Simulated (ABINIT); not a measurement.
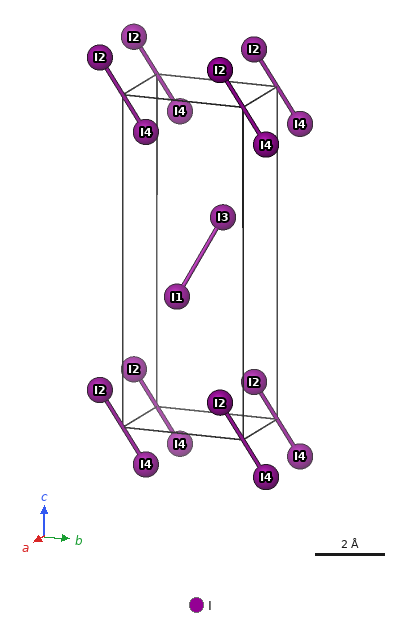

Fig. 1: The input geometry (ball-and-stick view of the cell of the calculation, seen slightly off an axis; atoms are numbered from 1 in the order of the input). An atom can appear more than once, as a periodic image. Near neighbours in the periodic cell (some may lie outside the picture): I has 1 I at 2.68 Å.

**I: dielectric calculation (part 1 of 3)**

- system: I (Cmce, 4 atoms in the cell)
- method: Kohn-Sham DFT of a periodic cell, PBE, PseudoDojo NC SR PBE v0.4.1 standard, no spin polarisation (ABINIT 10.8.3)

The structure derives from an entry of the Crystallography Open Database.

**The program's output**
```
.Version 10.8.3 of ABINIT
 DATASET    1 : space group Cm c a (# 64); Bravais oC (1-face-center ortho.)
================================================================================
 Values of the parameters that define the memory need for DATASET  1.
     intxc =       0    ionmov =       0      iscf =       7    lmnmax =       6
     lnmax =       6     mgfft =      90  mpssoang =       3    mqgrid =    4249
     natom =       4  nloc_mem =       1    nspden =       1   nspinor =       1
    nsppol =       1      nsym =       8    n1xccc =    2501    ntypat =       1
    occopt =       1   xclevel =       2
       mpw =        7310          nfft =      144000          nkpt =          14
================================================================================
================================================================================

 DATASET    2 : space group Cm c a (# 64); Bravais oC (1-face-center ortho.)
================================================================================
 Values of the parameters that define the memory need for DATASET  2 (RF).
     intxc =       0      iscf =      -3    lmnmax =       6     lnmax =       6
     mgfft =      90  mpssoang =       3    mqgrid =    4249     natom =       4
  nloc_mem =       1    nspden =       1   nspinor =       1    nsppol =       1
      nsym =       8    n1xccc =    2501    ntypat =       1    occopt =       1
   xclevel =       2
      nfft =      144000          nkpt =          20
================================================================================
================================================================================

 DATASET    3 : space group Cm c a (# 64); Bravais oC (1-face-center ortho.)
================================================================================
 Values of the parameters that define the memory need for DATASET  3 (RF).
     intxc =       0      iscf =       7    lmnmax =       6     lnmax =       6
     mgfft =      90  mpssoang =       3    mqgrid =    4249     natom =       4
  nloc_mem =       1    nspden =       1   nspinor =       1    nsppol =       1
      nsym =       8    n1xccc =    2501    ntypat =       1    occopt =       1
   xclevel =       2
      nfft =      144000          nkpt =          20
================================================================================
================================================================================

--------------------------------------------------------------------------------
------------- Echo of variables that govern the present computation ------------
--------------------------------------------------------------------------------
 -outvars: echo values of preprocessed input variables --------
            acell      1.0000000000E+00  1.0000000000E+00  1.0000000000E+00 Bohr
              amu      1.26904470E+02
          chkprim           0
      chksymtnons           0
           diemac      6.00000000E+00
             ecut      2.60000000E+01 Hartree
           getddk1          0
           getddk2          0
           getddk3          2
           getwfk1          0
           getwfk2          1
           getwfk3          1
             iscf1          7
             iscf2         -3
             iscf3          7
              ixc          11
           jdtset        1    2    3
           kptopt1          1
           kptopt2          2
           kptopt3          2
         kptrlatt        4    0    0      0    4    0      0    0    2
          kptrlen      3.29047719E+01
            natom           4
            nband1         14
            nband2         14
            nband3         14
           ndtset           3
            ngfft          40      40      90
             nkpt1         14
             nkpt2         20
             nkpt3         20
             nqpt1          0
             nqpt2          1
             nqpt3          1
            nstep          80
             nsym           8
           ntypat           1
        optdriver1          0
        optdriver2          1
        optdriver3          1
           prtden           0
        prtebands           0
           prteig           0
            prtwf1          1
            prtwf2          1
            prtwf3          0
           rfelfd1          0
           rfelfd2          2
           rfelfd3          3
            rprim      6.8692206034E+00 -4.5259318630E+00  0.0000000000E+00
                       6.8692206034E+00  4.5259318630E+00  0.0000000000E+00
                       0.0000000000E+00  0.0000000000E+00  1.8506919418E+01
          spgroup          64
           tolsym      1.00000000E-06
           tolvrs1     1.00000000E-15
           tolvrs2     0.00000000E+00
           tolvrs3     1.00000000E-08
           tolwfr1     0.00000000E+00
           tolwfr2     1.00000000E-18
           tolwfr3     0.00000000E+00
            typat      1  1  1  1
           xangst      3.6350349975E+00 -7.1515297151E-01  3.7645983335E+00
                       3.6350349975E+00  1.6798670269E+00  1.1321216632E+00
                       3.6350349975E+00  7.1515297151E-01  6.0288416599E+00
                       3.6350349975E+00 -1.6798670269E+00  8.6613183301E+00
            xcart      6.8692206034E+00 -1.3514432543E+00  7.1140598243E+00
                       6.8692206034E+00  3.1744886087E+00  2.1393998847E+00
                       6.8692206034E+00  1.3514432543E+00  1.1392859594E+01
                       6.8692206034E+00 -3.1744886087E+00  1.6367519533E+01
             xred      6.4930000000E-01  3.5070000000E-01  3.8440000000E-01
                       1.4930000000E-01  8.5070000000E-01  1.1560000000E-01
                       3.5070000000E-01  6.4930000000E-01  6.1560000000E-01
                       8.5070000000E-01  1.4930000000E-01  8.8440000000E-01
            znucl       53.00000

================================================================================

 chkinp: Checking input parameters for consistency, jdtset=   1.

 chkinp: Checking input parameters for consistency, jdtset=   2.

 chkinp: Checking input parameters for consistency, jdtset=   3.

================================================================================
== DATASET  1 ==================================================================

--- !DatasetInfo
iteration_state: {dtset: 1, }
dimensions: {natom: 4, nkpt: 14, mband: 14, nsppol: 1, nspinor: 1, nspden: 1, mpw: 7310, }
cutoff_energies: {ecut:  26.0, pawecutdg:  -1.0, }
electrons: {nelect:   2.80000000E+01, charge:   0.00000000E+00, occopt:   1.00000000E+00, tsmear:   1.00000000E-02, }
meta: {optdriver: 0, ionmov: 0, optcell: 0, iscf: 7, paral_kgb: 0, }
...

 Exchange-correlation functional for the present dataset will be:
  GGA: Perdew-Burke-Ernzerhof functional - ixc=11
  J.P.Perdew, K.Burke, M.Ernzerhof, PRL 77, 3865 (1996)

 Real(R)+Recip(G) space primitive vectors, cartesian coordinates (Bohr,Bohr^-1):
 R(1)=  6.8692206 -4.5259319  0.0000000  G(1)=  0.0727885 -0.1104745  0.0000000
 R(2)=  6.8692206  4.5259319  0.0000000  G(2)=  0.0727885  0.1104745  0.0000000
 R(3)=  0.0000000  0.0000000 18.5069194  G(3)=  0.0000000  0.0000000  0.0540338
 Unit cell volume ucvol=  1.1507463E+03 bohr^3
 Angles (23,13,12)=  9.00000000E+01  9.00000000E+01  6.67594760E+01 degrees

 getcut: wavevector=  0.0000  0.0000  0.0000  ngfft=  40  40  90
         ecut(hartree)=     26.000   => boxcut(ratio)=   2.11844

--- Pseudopotential description ------------------------------------------------
- pspini: atom type   1  psp file is ./I.upf
  53.00000   7.00000  171031                  znucl, zion, pspdat
12 -101130 2 -1 1196                          pspcod,pspxc,lmax,lloc,mmax
     nproj     2     2     2

   2.14710357E+03                                ecore*ucvol(ha*bohr**3)
--------------------------------------------------------------------------------

================================================================================

--- !BeginCycle
iteration_state: {dtset: 1, }
solver: {iscf: 7, nstep: 80, nline: 4, wfoptalg: 0, }
tolerances: {tolvrs: 1.00E-15, }
...

     iter   Etot(hartree)      deltaE(h)  residm     vres2
 ETOT  1  -51.681062344700    -5.168E+01 1.635E-02 1.755E+01
 ETOT  2  -51.735997771455    -5.494E-02 4.176E-03 1.655E+00
 ETOT  3  -51.736267984250    -2.702E-04 2.348E-05 9.339E-02
 ETOT  4  -51.736284171550    -1.619E-05 4.072E-06 1.630E-02
 ETOT  5  -51.736286100860    -1.929E-06 7.300E-08 2.794E-04
 ETOT  6  -51.736286138225    -3.736E-08 4.117E-09 2.558E-06
 ETOT  7  -51.736286139319    -1.094E-09 2.741E-10 1.541E-07
 ETOT  8  -51.736286139390    -7.105E-11 1.065E-11 6.604E-09
 ETOT  9  -51.736286139394    -3.894E-12 1.096E-12 2.912E-10
 ETOT 10  -51.736286139394    -4.050E-13 7.891E-14 9.388E-12
 ETOT 11  -51.736286139394    -1.066E-13 5.771E-15 1.442E-13
 ETOT 12  -51.736286139394     2.416E-13 7.640E-16 6.188E-15
 ETOT 13  -51.736286139393     4.547E-13 5.676E-17 9.256E-16

 At SCF step   13       vres2   =  9.26E-16 < tolvrs=  1.00E-15 =>converged.

 Cartesian components of stress tensor (hartree/bohr^3)
  sigma(1 1)= -2.96935105E-05  sigma(3 2)=  0.00000000E+00
  sigma(2 2)= -3.50637467E-05  sigma(3 1)=  0.00000000E+00
  sigma(3 3)= -8.76330534E-05  sigma(2 1)=  0.00000000E+00

--- !ResultsGS
iteration_state: {dtset: 1, }
comment   : Summary of ground state results
lattice_vectors:
- [  6.8692206,  -4.5259319,   0.0000000, ]
- [  6.8692206,   4.5259319,   0.0000000, ]
- [  0.0000000,   0.0000000,  18.5069194, ]
lattice_lengths: [   8.22619,    8.22619,   18.50692, ]
lattice_angles: [ 90.000,  90.000,  66.759, ] # degrees, (23, 13, 12)
lattice_volume:   1.1507463E+03
convergence: {deltae:  4.547E-13, res2:  9.256E-16, residm:  5.676E-17, diffor: null, }
etotal    :  -5.17362861E+01
entropy   :   0.00000000E+00
fermie    :   4.20229626E-02
cartesian_stress_tensor: # hartree/bohr^3
- [ -2.96935105E-05,   0.00000000E+00,   0.00000000E+00, ]
- [  0.00000000E+00,  -3.50637467E-05,   0.00000000E+00, ]
- [  0.00000000E+00,   0.00000000E+00,  -8.76330534E-05, ]
pressure_GPa:   1.4945E+00
xred      :
- [  6.4930E-01,   3.5070E-01,   3.8440E-01,  I]
- [  1.4930E-01,   8.5070E-01,   1.1560E-01,  I]
- [  3.5070E-01,   6.4930E-01,   6.1560E-01,  I]
- [  8.5070E-01,   1.4930E-01,   8.8440E-01,  I]
cartesian_forces: # hartree/bohr
- [  9.03993395E-19,  -8.22557240E-03,  -1.56333793E-02, ]
- [ -4.68439755E-19,  -8.22557240E-03,   1.56333793E-02, ]
- [ -4.70312526E-19,   8.22557240E-03,   1.56333793E-02, ]
- [  3.47588859E-20,   8.22557240E-03,  -1.56333793E-02, ]
force_length_stats: {min:   1.76652933E-02, max:   1.76652933E-02, mean:   1.76652933E-02, }
...

 Integrated electronic density in atomic spheres:
 ------------------------------------------------
 Atom  Sphere_radius  Integrated_density
    1        2.00000          2.83775877
    2        2.00000          2.83775877
    3        2.00000          2.83775877
    4        2.00000          2.83775877
================================================================================

 ----iterations are completed or convergence reached----

 Mean square residual over all n,k,spin=   66.841E-20; max=  56.761E-18
 reduced coordinates (array xred) for    4 atoms
       0.649300000000      0.350700000000      0.384400000000
       0.149300000000      0.850700000000      0.115600000000
       0.350700000000      0.649300000000      0.615600000000
       0.850700000000      0.149300000000      0.884400000000
 rms dE/dt=  1.6979E-01; max dE/dt=  2.8933E-01; dE/dt below (all hartree)
    1      -0.037228380226      0.037228380226      0.289325690046
    2      -0.037228380226      0.037228380226     -0.289325690046
    3       0.037228380226     -0.037228380226     -0.289325690046
    4       0.037228380226     -0.037228380226      0.289325690046

 cartesian coordinates (angstrom) at end:
    1      3.63503499751858    -0.71515297151464     3.76459833345521
    2      3.63503499751858     1.67986702685991     1.13212166323471
    3      3.63503499751858     0.71515297151464     6.02884165992462
    4      3.63503499751858    -1.67986702685991     8.66131833014512

 cartesian forces (hartree/bohr) at end:
    1      0.00000000000000    -0.00822557240199    -0.01563337925188
    2     -0.00000000000000    -0.00822557240199     0.01563337925188
    3     -0.00000000000000     0.00822557240199     0.01563337925188
    4      0.00000000000000     0.00822557240199    -0.01563337925188
 frms,max,avg= 1.0199062E-02 1.5633379E-02   0.000E+00  0.000E+00  0.000E+00 h/b

 cartesian forces (eV/Angstrom) at end:
    1      0.00000000000000    -0.42297593937315    -0.80390068331839
    2     -0.00000000000000    -0.42297593937315     0.80390068331839
    3     -0.00000000000000     0.42297593937315     0.80390068331839
    4      0.00000000000000     0.42297593937315    -0.80390068331839
 frms,max,avg= 5.2445685E-01 8.0390068E-01   0.000E+00  0.000E+00  0.000E+00 e/A
 length scales=  1.000000000000  1.000000000000  1.000000000000 bohr
              =  0.529177210544  0.529177210544  0.529177210544 angstroms
 Fermi (or HOMO) energy (hartree) =   0.04202   Average Vxc (hartree)=  -0.29617
 Eigenvalues (hartree) for nkpt=  14  k points:
 kpt#   1, nband= 14, wtk=  0.03125, kpt=  0.0000  0.0000  0.0000 (reduced coord)
  -0.45877   -0.44195   -0.38233   -0.34731   -0.12679   -0.07693   -0.02426   -0.02190
  -0.00476   -0.00018    0.00031    0.02139    0.03906    0.04151
 prteigrs : prtvol=0 or 1, do not print more k-points.

--- !EnergyTerms
iteration_state     : {dtset: 1, }
comment             : Components of total free energy in Hartree
kinetic             :  1.25698276525438E+01
hartree             :  5.15497839563308E+00
xc                  : -1.58336729559698E+01
Ewald energy        : -4.14535117933903E+01
psp_core            :  1.86583565779273E+00
local_psp           : -2.17237395559654E+01
non_local_psp       :  7.68399645996253E+00
total_energy        : -5.17362861393934E+01
total_energy_eV     : -1.40781606507163E+03
band_energy         : -3.85952031148937E+00
...

 Cartesian components of stress tensor (hartree/bohr^3)
  sigma(1 1)= -2.96935105E-05  sigma(3 2)=  0.00000000E+00
  sigma(2 2)= -3.50637467E-05  sigma(3 1)=  0.00000000E+00
  sigma(3 3)= -8.76330534E-05  sigma(2 1)=  0.00000000E+00

-Cartesian components of stress tensor (GPa)         [Pressure=  1.4945E+00 GPa]
- sigma(1 1)= -8.73613241E-01  sigma(3 2)=  0.00000000E+00
- sigma(2 2)= -1.03161104E+00  sigma(3 1)=  0.00000000E+00
- sigma(3 3)= -2.57825344E+00  sigma(2 1)=  0.00000000E+00

================================================================================
== DATASET  2 ==================================================================

--- !DatasetInfo
iteration_state: {dtset: 2, }
dimensions: {natom: 4, nkpt: 20, mband: 14, nsppol: 1, nspinor: 1, nspden: 1, mpw: 7355, }
cutoff_energies: {ecut:  26.0, pawecutdg:  -1.0, }
electrons: {nelect:   2.80000000E+01, charge:   0.00000000E+00, occopt:   1.00000000E+00, tsmear:   1.00000000E-02, }
meta: {optdriver: 1, rfelfd: 2, }
...

 mkfilename : getwfk/=0, take file _WFK from output of DATASET   1.

 Exchange-correlation functional for the present dataset will be:
  GGA: Perdew-Burke-Ernzerhof functional - ixc=11
  J.P.Perdew, K.Burke, M.Ernzerhof, PRL 77, 3865 (1996)

 Real(R)+Recip(G) space primitive vectors, cartesian coordinates (Bohr,Bohr^-1):
 R(1)=  6.8692206 -4.5259319  0.0000000  G(1)=  0.0727885 -0.1104745  0.0000000
 R(2)=  6.8692206  4.5259319  0.0000000  G(2)=  0.0727885  0.1104745  0.0000000
 R(3)=  0.0000000  0.0000000 18.5069194  G(3)=  0.0000000  0.0000000  0.0540338
 Unit cell volume ucvol=  1.1507463E+03 bohr^3
 Angles (23,13,12)=  9.00000000E+01  9.00000000E+01  6.67594760E+01 degrees
 setup1 : take into account q-point for computing boxcut.

 getcut: wavevector=  0.0000  0.0000  0.0000  ngfft=  40  40  90
         ecut(hartree)=     26.000   => boxcut(ratio)=   2.11844
--------------------------------------------------------------------------------

 ==>  initialize data related to q vector <==

 The list of irreducible perturbations for this q vector is:
    1)    idir= 1    ipert=   5
    2)    idir= 2    ipert=   5
    3)    idir= 3    ipert=   5

================================================================================

--------------------------------------------------------------------------------
 Perturbation wavevector (in red.coord.)   0.000000  0.000000  0.000000
 Perturbation : derivative vs k along direction   1
 The set of symmetries contains only one element for this perturbation.
 symkpt : not enough symmetry to change the number of k points.
```

The ABINIT run behind this (4 atoms in its input) took 6.5 min on one thread of Arm Neoverse V1. The host was shared, so the time is rough.
